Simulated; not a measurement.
# How the valence spectrum of 1H-TiS₂ stack of four layers changes with photon energy

1H-TiS₂ stack of four layers, a = 3.348 Å in the plane. Calculated with the LDA functional (a plane-wave cutoff of 420 eV and 12 × 12 × 1 k-points). Each shell's density of states is weighted with its atomic cross section and broadened (Gaussian of 0.45 eV, Lorentzian of 0.05 eV growing by 0.05 eV per eV of depth). Atoms further below the surface count less.

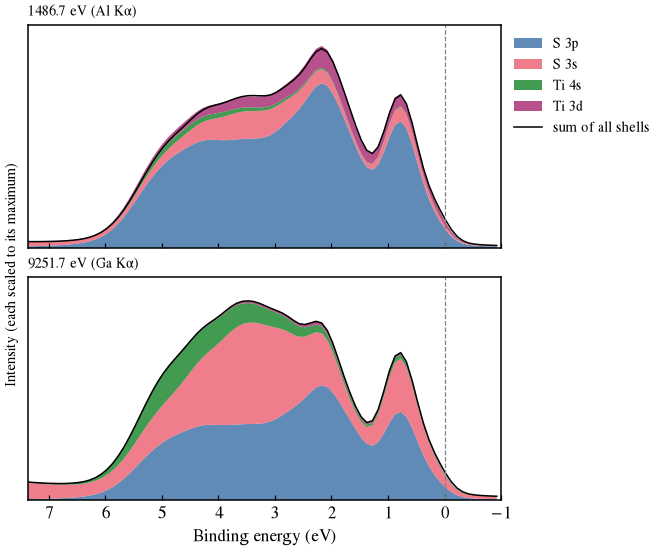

At 1486.7 eV the plotted intensity is mostly S 3p (78 %) with S 3s (12 %). At 9251.7 eV the plotted intensity is a mix of S 3p (49 %), S 3s (39 %) and Ti 4s (10 %). The share of S 3s grows the most on going to the higher photon energy. Between 1486.7 and 9251.7 eV the cross section per electron falls by a factor of 510 for S 3p and of 97 for S 3s. Another strong line lies outside the plot: S 3s at 11.8 eV.

Measured spectra hold satellites and a background too, and their peaks are shifted by self-energy effects. Counted by oxidation states this would be a semiconductor: LDA makes gaps too small and may have closed this one.

Cost of the run (SCF, states at listed k-points, fields at the nuclei and DOS, LDA, TiS2, 12 atoms, k-mesh 12×12×1, cutoff 420 eV): 20 s of wall time on 4 threads of Arm Neoverse V2, shared host.
